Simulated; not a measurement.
# BiTeI (P3m1): a band-gap study from LDA to G0W0 at the band limit, part 2 of 2

Wanted: the gap of BiTeI (P3m1) by functionals, hybrids and G0W0, carried to the basis limit, with what remains uncertain.

Density functionals, hybrids, G0W0, plane waves, PAW. Known limits of the many-body steps: not at the basis limit; no spin-orbit coupling; coarse k mesh.

So far. Step 10 (G0W0@HSE06, 6×6×2 mesh, 333 empty bands, screening to …): Against the run with 6×6×2 mesh, 333 empty bands, screening to 120 eV, PAW set soft_1 files on LDA, the gap moves by +0.26 eV, while the start moved by +0.55 eV. Step 11 (G0W0@LDA, 6×6×2 mesh, 333 empty bands, screening to 120 …): Against the run with 6×6×2 mesh, 333 empty bands, screening to 120 eV, PAW set soft_1 files, the gap moves by −0.005 eV.

In doubt: masses and optical values from hybrid runs of this build are listed as unsure (steps 10, 13), which bears on the screening that GW takes from such a start; the program warns that the response may not be converged on this k-mesh (step 6), which bears on dielectric and field responses.

### 12. G0W0@LDA, 6×6×2 mesh, 333 empty bands, screening to 120 eV, hard PAW files

Other atomic data (hard PAW) test the pseudisation: the cutoff goes from 420 to 640 eV and the valence electrons from 48 to 56, which opens shells that were frozen.

This step: G0W0 on LDA, plane waves, PAW.

input.yaml

```yaml
crystal:
  lattice:
    - [4.3391, 0.0, 0.0]
    - [-2.16955, 3.757771, 0.0]
    - [0.0, 0.0, 6.854]
  atoms:
    - { symbol: Bi, position: [0.0, 0.0, 0.921036962] }
    - { symbol: Te, position: [0.6666666667, 0.3333333333, 0.6749445751] }
    - { symbol: I, position: [0.3333333333, 0.6666666667, 0.2233184529] }
kpoints:
  mp_grid: { grid: [6, 6, 2] }
hamiltonian:
  xc: lda
  pseudopotentials: { kind: paw, source: dft }
scf:
  occupations: { method: fixed }
gw:
  n_empty_bands: 333
  ecut_chi: 120
  qp_bands: [v2, c2]
  qp_kpoints: band_edges
  screening: { model: contour_deformation }
```

The run is started by

```bash
$ dft run input.yaml --threads 3 --pin off --max-ram 92160MiB --backend cuda --events-out ev --progress --plain --runs-dir out --devices 1 --max-vram 13GiB
```

The job ended after 42 s (1 × NVIDIA H100 80GB HBM3 (shared by 6 runs) with 3 threads of AMD EPYC 7R13 (Zen 3), shared host; peak memory 1.8 GiB).

This step gave:

| Quantity | Value |
| --- | --- |
| bands summed | 361 |
| RPA ε∞ on this mesh (eigenvalues) | 9.566, 13.94, 13.94 |
| plane waves in the screening matrix | 313 |
| G0W0 gap on the mesh | 1.560 eV |
| k of the valence top | 0, 0, -0.5 |
| k of the conduction bottom | 0, 0, -0.5 |
| starting gap on the mesh | 1.112 eV |
| least direct G0W0 gap on the computed points | 1.560 eV |

Against the run with 6×6×2 mesh, 333 empty bands, screening to 120 eV, PAW set soft_1 files, the gap moves by −0.009 eV.

### 13. G0W0@PBE0, 6×6×2 mesh, 333 empty bands, screening to 120 eV, PAW set soft_1 files

This step: G0W0 on PBE0, plane waves, PAW; PAW set soft_1.

Edit input.yaml of step 12 so:

```diff
@@ -12,4 +12,4 @@
 hamiltonian:
-  xc: lda
-  pseudopotentials: { kind: paw, source: dft }
+  xc: pbe0
+  pseudopotentials: { kind: paw, paw: { folder: soft_1 } }
 scf:
```

Run time: 51 s. Hardware: 1 × NVIDIA H100 80GB HBM3 (shared by 6 runs) with 3 threads; peak memory 1.8 GiB; 64 s of CPU time.

This step gave:

```yaml
bands_summed: 357
rpa_eps_infinity_on_this_mesh_eigenvalues: 6.083, 8.526, 8.526
plane_waves_in_the_screening_matrix: 313
g0w0_gap_on_the_mesh: 1.970 eV
k_of_the_valence_top: 0, 0, -0.5
k_of_the_conduction_bottom: 0, 0, -0.5
starting_gap_on_the_mesh: 2.225 eV
least_direct_g0w0_gap_on_the_computed_points: 1.970 eV
```

Against the run with 6×6×2 mesh, 333 empty bands, screening to 120 eV, PAW set soft_1 files on HSE06, the gap moves by +0.14 eV, while the start moved by +0.56 eV.

### 14. The ladder

Times are wall times on 1 × NVIDIA H100 80GB HBM3 (shared by 6 runs) with 3 threads of AMD EPYC 7R13 (Zen 3), shared host, good to a factor of about two. G0W0 rows are gaps on the mesh, lowered by the amount that the mesh misses the start's edges, a rough step that assumes the same correction there.

| level | gap (eV) | least direct gap (eV) | time |
| --- | --- | --- | --- |
| LDA | 1.07 | 1.11 | 10 s |
| LDA+SOC | 0.22 | 0.22 | 6.7 s |
| HSE06 | 1.65 | 1.66 | 22 s |
| PBE0 | 2.21 | 2.22 | 22 s |
| G0W0@LDA (117 empty bands) | 1.49 | - | 13 s |
| G0W0@LDA (333 empty bands) | 1.53 | - | 30 s |
| G0W0@LDA (717 empty bands) | 1.56 | - | 72 s |
| G0W0@HSE06 (333 empty bands) | 1.82 | - | 53 s |
| G0W0@LDA (333 empty bands, plasmon pole) | 1.52 | - | 28 s |
| G0W0@LDA (333 empty bands, hard PAW) | 1.52 | - | 42 s |
| G0W0@PBE0 (333 empty bands) | 1.95 | - | 51 s |

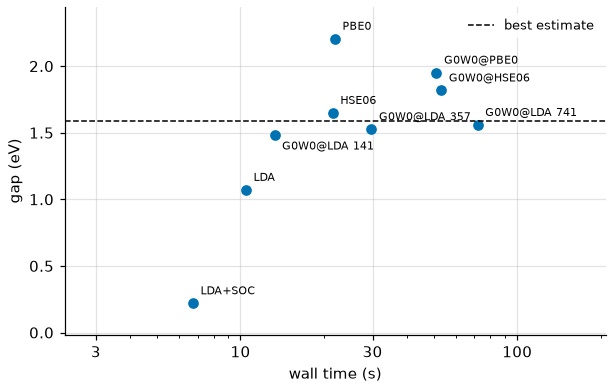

Result against wall time.

### 15. Adding up the best estimate

| term | eV | running total (eV) |
| --- | --- | --- |
| G0W0 on the mesh, top rung | 1.600 | 1.600 |
| to the limit, by a line in one over the bands through the two top rungs | +0.030 | 1.630 |
| band edges off the mesh | −0.041 | 1.589 |

Changes that are not added in, each against a run with equal bands and cutoff:

| change | eV |
| --- | --- |
| start HSE06 | +0.26 |
| plasmon pole in place of full frequency | −0.005 |
| hard PAW files | −0.01 |
| start PBE0 | +0.40 |

### 16. Results

```
LDA gap                     : 1.07 eV, indirect (only 42 meV under the direct gap)
HSE06                       : 1.65 eV
PBE0                        : 2.21 eV
G0W0, top rung on the mesh  : 1.60 eV
best estimate, G0W0@LDA     : 1.59 eV
GW settings of the top rung : 6×6×2 mesh, 717 empty bands, screening to 200 eV, PAW set soft_1 files
known limits                : one-shot GW, static lattice; one k mesh, untested; no spin-orbit coupling; coarse k mesh
```

What this shows: The best estimate for G0W0@LDA is 1.59 eV, indirect (only 42 meV under the direct gap) by LDA, against 1.07 eV at the start. The pair of rungs below gives a limit −0.03 eV away. The term for edges off the mesh assumes that the correction there equals that on the mesh, which is rough. Of the changes left open the largest, +0.40 eV, comes from starting at PBE0. Among the functionals HSE06 comes nearest: +0.06 eV from the estimate. That ranking leans on the start chosen for G0W0. The RPA ε∞ on the GW mesh averages 12.5 against 12.8 from perturbation theory, which takes a denser mesh of its own and holds the xc response as well. Spin-orbit coupling changes the LDA gap by −0.85 eV, but with so narrow a gap the bands may invert, so it is not added. All runs took 6.5 min, 73 % of it in G0W0. Against experiment, by the best estimate: the gap of 1.59 eV lies +1.21 eV from the measured 0.38 eV (kind not stated, quoted 2013). The calculation has static nuclei and no excitons; a measured gap holds zero-point and thermal motion, which mostly lowers it. A miss this large is more than these effects usually give: tightly bound excitons can cover part of it, absorption edges can read low, one-shot GW can overshoot, and the runs shown don't tell these apart. Since the estimate itself misses experiment by 1.21 eV, nearness to it is no verdict on a functional. The 6×6×2 mesh is coarse for this cell (its supercell is 14 Å along the shortest edge). The RPA ε∞ on it, from the LDA start, is 9.55 and 13.93; such meshes misread the long-range screening, most where the gap is narrow. Where an edge is built on 6p states of lead, bismuth or thallium, scalar-relativistic gaps usually stand too wide, by a few tenths to over one eV.

[Paths, hosts, dates, memory and timing lines, banners, echoed tables and standing remarks are left out of the program output.]

[Logs are printed without paths, hosts, clocks, repeated set-up lines and the standing remarks that a program may print on its own settings, such as how far it seeks lower states.]

[Runs of the session that timed out or met a known fault of the program may be left out.]

[Cells called generated may have been cut or substituted from an entry of the Crystallography Open Database or the Materials Project.]

[Hosts, paths, dates, database ids (printed as entryN), source tags and the programs' standing remarks are cut or masked in the printed files.]
